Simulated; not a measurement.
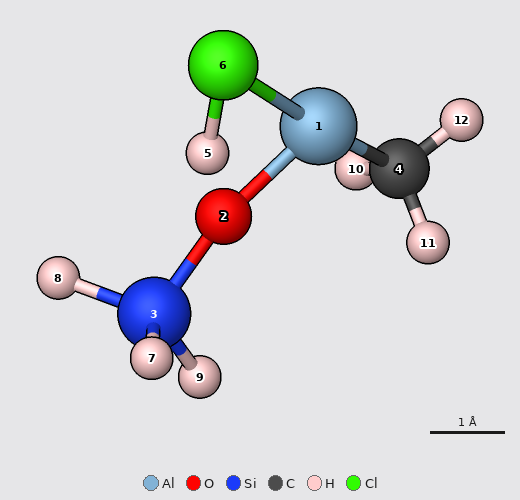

Figure 1. The starting structure (ball-and-stick view, seen at a tilt; atoms are numbered from 1 in the order of the input). Sticks mark near contacts.

Run report: CH7AlClOSi, geometry relaxation (part 1 of 2)

- system: CH7AlClOSi, multiplicity 2
- method: UKS PBE0-D4/def2-SVP

The input holds or restrains some coordinates. Figures and captions count atoms from 1; the log counts them from 0 in places.

## Input
```yaml
crystal:
  periodic: [false, false, false]
  atoms:
    - {symbol: Al, position_ang: [-0.946900, 1.032700, -0.387500]}
    - {symbol: O, position_ang: [0.388100, 0.326600, 0.612300]}
    - {symbol: Si, position_ang: [1.528600, -0.697800, 1.202500]}
    - {symbol: C, position_ang: [-1.486700, -0.332900, -1.777200]}
    - {symbol: H, position_ang: [0.217800, 1.496600, 1.136600]}
    - {symbol: Cl, position_ang: [-0.368000, 2.819400, 1.301700]}
    - {symbol: H, position_ang: [2.766100, 0.080300, 1.251500]}
    - {symbol: H, position_ang: [1.065100, -1.088200, 2.532900]}
    - {symbol: H, position_ang: [1.614100, -1.826700, 0.282800]}
    - {symbol: H, position_ang: [-1.915200, -1.227700, -1.316800]}
    - {symbol: H, position_ang: [-0.629300, -0.654700, -2.374600]}
    - {symbol: H, position_ang: [-2.233600, 0.072200, -2.464300]}
basis:
  gaussian: {orbitals: def2-SVP}
magnetization: {spin_polarized: true, initial_magnetization: 1}
hamiltonian: {xc: pbe0, dispersion: d4}
relax: {f_tol: 0.04, max_steps: 150, escape_saddle: false, constraints: [{distance: [0, 5]}, {distance: [1, 4]}, {distance: [0, 1]}, {distance: [4, 5]}]}
```

Launch command:
```bash
dft run in.yaml --threads 4 --pin off --events-out ev --progress --plain --max-ram 66560MiB --backend cpu
```

## What the program printed
```
Functional definition: PBE0
  name "PBE0"
  cite "Adamo & Barone, J. Chem. Phys. 110, 6158 (1999) doi:10.1063/1.478522"
  cite "Perdew, Burke & Ernzerhof, Phys. Rev. Lett. 77, 3865 (1996) doi:10.1103/PhysRevLett.77.3865"
  parent pbe
  parameter a = 0.25
  parameter kappa = 0.804
  parameter beta = 0.06672455060314922
  exchange = (1 - a)*pbe_x(kappa = kappa, mu = beta*pi^2/3) + a*exact_x
  correlation = pbe_c(beta = beta)
1195 factors; integrals over basis functions are off by at most 4.6e-4 eV
mean field evaluation 1: about -30162.6198 eV, gradient 4.4e1 eV
mean field evaluation 2: about -30150.8452 eV, gradient 6.8e1 eV
mean field evaluation 4: about -30171.1451 eV, gradient 3.9e0 eV
mean field evaluation 8: about -30171.2361 eV, gradient 4.5e-2 eV
mean field evaluation 16: about -30171.2361 eV, gradient 7.9e-5 eV
mean field -30171.23610629 eV, -1108.7724761078 hartree, gradient 7.9e-5 eV, S^2 0.752941; 0 other end points of the search recorded, 0 dependent functions left out
the calculation of the forces begins
reference -30171.23614126 eV, -1108.7724773930 hartree; 33, 32 occupied and 84, 85 virtual orbitals, 1195 factors
relax step   1: F+E_penalty+E_count = -30171.46490546 eV  Δ(F+E_penalty+E_count) = +0.000e0 eV  max|allowed force component| = 8.346e-1 eV/Å  Δτ_max = 0.0000 Å  (29 SCF iters, accepted)
  distance Al 0 - Cl 5 held at 2.526028 Å   reaction = -1.2841e0 eV/Å
  distance O 1 - H 4 held at 1.293365 Å   reaction = +6.9854e-1 eV/Å
  distance Al 0 - O 1 held at 1.811188 Å   reaction = +2.2094e-1 eV/Å
  distance H 4 - Cl 5 held at 1.456097 Å   reaction = +3.0960e-1 eV/Å
these checks for a lower state are left out or cut short: starts, cluster_reference, orbital_swaps, neighbouring_geometries, increment
1195 factors; integrals over basis functions are off by at most 5.1e-4 eV
mean field -30171.40857518 eV, -1108.7788142224 hartree, gradient 1.6e-5 eV, S^2 0.752842; 0 other end points of the search recorded, 0 dependent functions left out
[... from here on the field's lines of each further geometry are left out, up to the last ...]
relax step   2: F+E_penalty+E_count = -30171.64019170 eV  Δ(F+E_penalty+E_count) = -1.753e-1 eV  max|allowed force component| = 3.242e-1 eV/Å  Δτ_max = 0.0897 Å  (33 SCF iters, accepted)
relax step   3: F+E_penalty+E_count = -30171.67758694 eV  Δ(F+E_penalty+E_count) = -3.740e-2 eV  max|allowed force component| = 1.379e-1 eV/Å  Δτ_max = 0.1266 Å  (32 SCF iters, accepted)
relax step   4: F+E_penalty+E_count = -30171.69138518 eV  Δ(F+E_penalty+E_count) = -1.380e-2 eV  max|allowed force component| = 1.579e-1 eV/Å  Δτ_max = 0.0999 Å  (33 SCF iters, accepted)
relax step   5: F+E_penalty+E_count = -30171.71250781 eV  Δ(F+E_penalty+E_count) = -2.112e-2 eV  max|allowed force component| = 2.540e-1 eV/Å  Δτ_max = 0.1928 Å  (33 SCF iters, accepted)
relax step   6: F+E_penalty+E_count = -30171.73165335 eV  Δ(F+E_penalty+E_count) = -1.915e-2 eV  max|allowed force component| = 3.560e-1 eV/Å  Δτ_max = 0.1339 Å  (33 SCF iters, accepted)
relax step   7: F+E_penalty+E_count = -30171.80413875 eV  Δ(F+E_penalty+E_count) = -7.249e-2 eV  max|allowed force component| = 3.865e-1 eV/Å  Δτ_max = 0.1946 Å  (32 SCF iters, accepted)
relax step   8: F+E_penalty+E_count = -30171.89663802 eV  Δ(F+E_penalty+E_count) = -9.250e-2 eV  max|allowed force component| = 6.474e-1 eV/Å  Δτ_max = 0.1888 Å  (32 SCF iters, accepted)
relax step   9: F+E_penalty+E_count = -30172.00459847 eV  Δ(F+E_penalty+E_count) = -1.080e-1 eV  max|allowed force component| = 7.965e-1 eV/Å  Δτ_max = 0.1994 Å  (32 SCF iters, accepted)
relax step  10: F+E_penalty+E_count = -30172.09428908 eV  Δ(F+E_penalty+E_count) = -8.969e-2 eV  max|allowed force component| = 8.173e-1 eV/Å  Δτ_max = 0.1971 Å  (32 SCF iters, accepted)
relax step  11: F+E_penalty+E_count = -30172.19857346 eV  Δ(F+E_penalty+E_count) = -1.043e-1 eV  max|allowed force component| = 2.587e-1 eV/Å  Δτ_max = 0.2014 Å  (32 SCF iters, accepted)
relax step  12: F+E_penalty+E_count = -30172.22253495 eV  Δ(F+E_penalty+E_count) = -2.396e-2 eV  max|allowed force component| = 1.019e-1 eV/Å  Δτ_max = 0.1954 Å  (31 SCF iters, accepted)
relax step  13: F+E_penalty+E_count = -30172.23399299 eV  Δ(F+E_penalty+E_count) = -1.146e-2 eV  max|allowed force component| = 4.727e-2 eV/Å  Δτ_max = 0.0608 Å  (31 SCF iters, accepted)
relax step  14: F+E_penalty+E_count = -30172.23910120 eV  Δ(F+E_penalty+E_count) = -5.108e-3 eV  max|allowed force component| = 1.553e-1 eV/Å  Δτ_max = 0.0837 Å  (31 SCF iters, accepted)
relax step  15: F+E_penalty+E_count = -30172.24611264 eV  Δ(F+E_penalty+E_count) = -7.011e-3 eV  max|allowed force component| = 7.344e-2 eV/Å  Δτ_max = 0.1421 Å  (31 SCF iters, accepted)
relax step  16: F+E_penalty+E_count = -30172.24572063 eV  Δ(F+E_penalty+E_count) = +3.920e-4 eV  max|allowed force component| = 2.175e-1 eV/Å  Δτ_max = 0.1954 Å  (31 SCF iters, rejected (line search))
relax step  17: F+E_penalty+E_count = -30172.24940499 eV  Δ(F+E_penalty+E_count) = -3.292e-3 eV  max|allowed force component| = 7.857e-2 eV/Å  Δτ_max = 0.0951 Å  (31 SCF iters, accepted)
relax step  18: F+E_penalty+E_count = -30172.25113121 eV  Δ(F+E_penalty+E_count) = -1.726e-3 eV  max|allowed force component| = 8.961e-2 eV/Å  Δτ_max = 0.0951 Å  (31 SCF iters, accepted)
relax step  19: F+E_penalty+E_count = -30172.25213205 eV  Δ(F+E_penalty+E_count) = -1.001e-3 eV  max|allowed force component| = 1.307e-1 eV/Å  Δτ_max = 0.0703 Å  (32 SCF iters, accepted)
relax step  20: F+E_penalty+E_count = -30172.25333176 eV  Δ(F+E_penalty+E_count) = -1.200e-3 eV  max|allowed force component| = 1.264e-1 eV/Å  Δτ_max = 0.0274 Å  (32 SCF iters, accepted)
relax step  21: F+E_penalty+E_count = -30172.25500487 eV  Δ(F+E_penalty+E_count) = -1.673e-3 eV  max|allowed force component| = 1.119e-1 eV/Å  Δτ_max = 0.0536 Å  (31 SCF iters, accepted)
relax step  22: F+E_penalty+E_count = -30172.25565079 eV  Δ(F+E_penalty+E_count) = -6.459e-4 eV  max|allowed force component| = 1.183e-1 eV/Å  Δτ_max = 0.0644 Å  (31 SCF iters, accepted)
relax step  23: F+E_penalty+E_count = -30172.25623425 eV  Δ(F+E_penalty+E_count) = -5.835e-4 eV  max|allowed force component| = 9.571e-2 eV/Å  Δτ_max = 0.0221 Å  (33 SCF iters, accepted)
relax step  24: F+E_penalty+E_count = -30172.25648875 eV  Δ(F+E_penalty+E_count) = -2.545e-4 eV  max|allowed force component| = 6.220e-2 eV/Å  Δτ_max = 0.0212 Å  (28 SCF iters, accepted)
the calculation of the forces begins
reference -30172.02053065 eV, -1108.8013031713 hartree; 33, 32 occupied and 84, 85 virtual orbitals, 1195 factors
relax step  25: F+E_penalty+E_count = -30172.25676817 eV  Δ(F+E_penalty+E_count) = -2.794e-4 eV  max|allowed force component| = 3.695e-2 eV/Å  Δτ_max = 0.0306 Å  (32 SCF iters, accepted)
  distance Al 0 - Cl 5 held at 2.526028 Å   reaction = +1.7831e-1 eV/Å
  distance O 1 - H 4 held at 1.293365 Å   reaction = -7.9713e-2 eV/Å
  distance Al 0 - O 1 held at 1.811188 Å   reaction = -6.5282e-1 eV/Å
  distance H 4 - Cl 5 held at 1.456097 Å   reaction = -6.7813e-1 eV/Å
1195 factors; integrals over basis functions are off by at most 3.9e-4 eV
mean field evaluation 192: about -30172.0185 eV, gradient 5.8e-1 eV
```

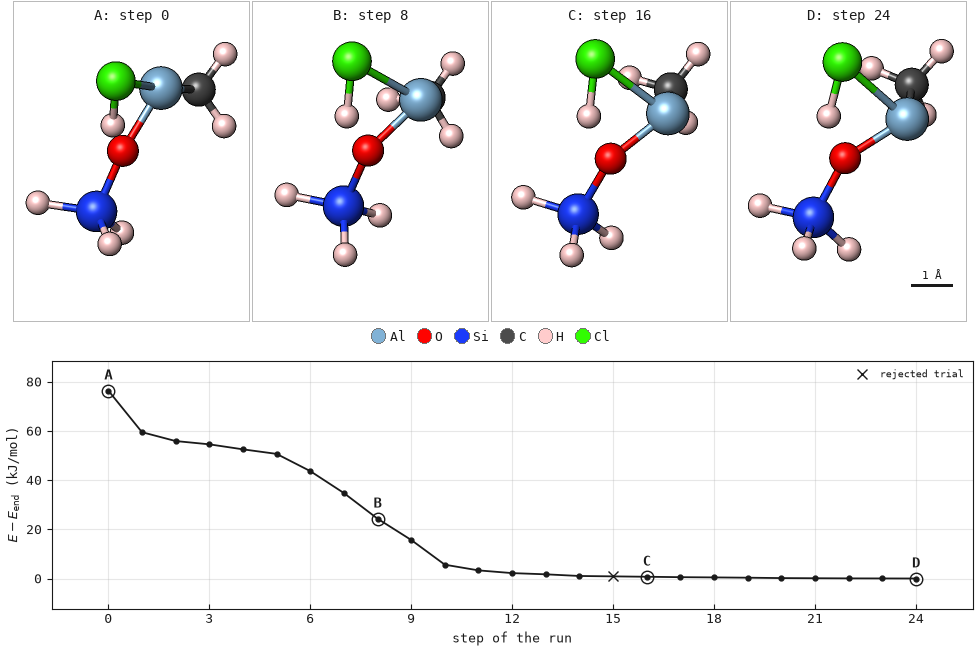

Figure 2. Frames of the restrained relaxation (ball-and-stick view, seen at a tilt) above the curves, on which the letters mark them (the first geometry is step 0 here and step 1 in the log).

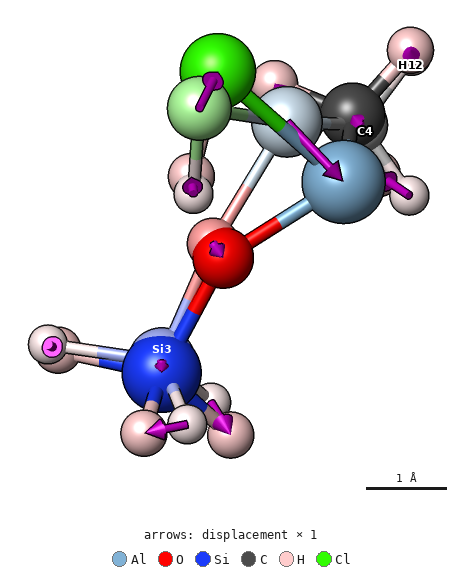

Figure 3. Start (faint) and end (solid) with the displacements as pink arrows, at true length (ball-and-stick view, seen at a tilt). The two geometries are laid on each other by the best rigid fit. The largest move after the best rigid fit is that of Al1, 1.05 Å. Largest moves by element: Al 1.05 Å, H 0.93 Å, Cl 0.93 Å, O 0.26 Å, C 0.21 Å, Si 0.17 Å. Among the contacts that change: Al1–C4 2.022 → 1.968 Å, O2–Si3 1.643 → 1.681 Å, Si3–H7 1.463 → 1.492 Å, C4–H10 1.094 → 1.103 Å. Among the angles that change: C4–Al1–Cl6 177.0° → 107.0°, Al1–O2–Si3 162.4° → 145.2°, Al1–Cl6–H5 51.2° → 57.0°. After 24 geometry steps the energy has fallen by 76.4 kJ/mol. Largest force component: 0.83 eV/Å at the start, 0.037 eV/Å at the end. The line search rejected the trial step at point 15 (counted from 0) and went back. (Atoms are counted from 1 in the order of the input.)

```
mean field -30172.02049677 eV, -1108.8013019263 hartree, gradient 7.8e-6 eV, S^2 0.751592; 1 other end points of the search recorded, 0 dependent functions left out
the calculation of the forces begins
reference -30172.02053065 eV, -1108.8013031713 hartree; 33, 32 occupied and 84, 85 virtual orbitals, 1195 factors
Total energy: -30172.25680205 eV, -1108.8099859850 hartree
Atom 0 at    -0.156046     1.020547    -0.980215 Å, force    -0.361133     0.300480    -0.397561 eV/Å
Atom 1 at     0.639032     0.404078     0.525845 Å, force     0.348751    -0.284298     0.503700 eV/Å
Atom 2 at     1.746886    -0.694726     1.152510 Å, force    -0.010973     0.036954    -0.007868 eV/Å
Atom 3 at    -1.606781    -0.156403    -1.598976 Å, force     0.012226    -0.000142    -0.001974 eV/Å
Atom 4 at    -0.081387     1.299451     1.119222 Å, force     0.416658    -0.451634     0.099323 eV/Å
Atom 5 at    -1.066749     2.359392     0.958582 Å, force    -0.383620     0.397261    -0.203177 eV/Å
Atom 6 at     2.912825     0.037145     1.728350 Å, force    -0.024988    -0.016658    -0.011602 eV/Å
Atom 7 at     1.085923    -1.504445     2.215192 Å, force     0.004442    -0.001406    -0.001603 eV/Å
Atom 8 at     2.198614    -1.579869     0.038848 Å, force    -0.000063     0.010633     0.016125 eV/Å
Atom 9 at    -2.195259    -0.515283    -0.738099 Å, force     0.003539     0.000347    -0.001732 eV/Å
Atom 10 at    -1.191864    -1.032069    -2.126927 Å, force    -0.006989     0.009718     0.006022 eV/Å
Atom 11 at    -2.285094     0.361983    -2.294432 Å, force     0.002149    -0.001255     0.000345 eV/Å
Dipole moment:     0.260046    -0.348083     0.056384 e Å
```

## Trajectory as extended XYZ (Å, eV, eV/Å), 18 of the 25 frames kept, from step=1 to step=25
```
12
Properties=species:S:1:pos:R:3:forces:R:3 step=1 energy=-30171.46491
Al   -0.9469    1.0327   -0.3875   -0.9661  -0.6774  -1.4380
O     0.3881    0.3266    0.6123   -1.0746   1.2648  -0.3976
Si    1.5286   -0.6978    1.2025    0.1598  -0.1396   0.1087
C    -1.4867   -0.3329   -1.7772    0.2044   0.2846   0.3542
H     0.2178    1.4966    1.1366    0.6686  -0.2065   0.5855
Cl   -0.3680    2.8194    1.3017    0.1218   0.4828   0.4260
H     2.7661    0.0803    1.2515    0.6185   0.0734   0.1241
H     1.0651   -1.0882    2.5329    0.0573  -0.3283   0.5604
H     1.6141   -1.8267    0.2828    0.1713  -0.5654  -0.2762
H    -1.9152   -1.2277   -1.3168   -0.1283  -0.2899   0.2409
H    -0.6293   -0.6547   -2.3746    0.3622  -0.0909  -0.1705
H    -2.2336    0.0722   -2.4643   -0.1949   0.1924  -0.1176
12
Properties=species:S:1:pos:R:3:forces:R:3 step=2 energy=-30171.64019
Al   -0.9990    1.0865   -0.4173   -0.7185  -0.5317  -1.0964
O     0.3342    0.3877    0.5900   -0.0543   0.4920   0.2399
Si    1.4735   -0.6870    1.1539    0.2558  -0.2453   0.1302
C    -1.4529   -0.3425   -1.7518    0.0651   0.1218   0.1351
H     0.2386    1.5345    1.1803    0.2961  -0.2854   0.1448
Cl   -0.3905    2.8428    1.2933    0.0851   0.6600   0.4941
H     2.7778    0.0226    1.2354    0.0882   0.0132  -0.0060
H     1.0750   -1.1402    2.5122   -0.0209  -0.0596   0.0780
H     1.5758   -1.8446    0.2351   -0.0152  -0.1142  -0.1149
H    -1.8574   -1.2372   -1.2489   -0.0151  -0.0269   0.0472
H    -0.5640   -0.6524   -2.3264    0.0598   0.0014  -0.0131
H    -2.2110    0.0295   -2.4559   -0.0259  -0.0253  -0.0389
12
Properties=species:S:1:pos:R:3:forces:R:3 step=4 energy=-30171.69138
Al   -1.0335    1.1612   -0.4309   -0.5210  -0.4118  -0.8636
O     0.2935    0.4824    0.5981    0.6180  -0.0977   0.6117
Si    1.4011   -0.6987    1.0735   -0.0717  -0.0060  -0.1017
C    -1.3736   -0.3571   -1.6804   -0.1044  -0.0396  -0.0862
H     0.2475    1.6072    1.2348    0.0930  -0.4141  -0.1496
Cl   -0.4229    2.8983    1.2984    0.0018   0.8640   0.5493
H     2.7525   -0.0649    1.1516   -0.0587  -0.0371  -0.0149
H     1.0164   -1.2141    2.4222    0.0016   0.0149  -0.0620
H     1.4125   -1.8162    0.0814   -0.0318   0.0844   0.0347
H    -1.7183   -1.2412   -1.1091    0.0236   0.0645  -0.0393
H    -0.4373   -0.6394   -2.1986   -0.0546   0.0267   0.0302
H    -2.1377   -0.1178   -2.4410    0.1043  -0.0483   0.0913
```

Run time: the PBE0-D4/def2-SVP run behind this (12 atoms in its input) needed 75 s on 4 threads of AMD EPYC 7R13. The host was shared with other jobs. The program was a development build.
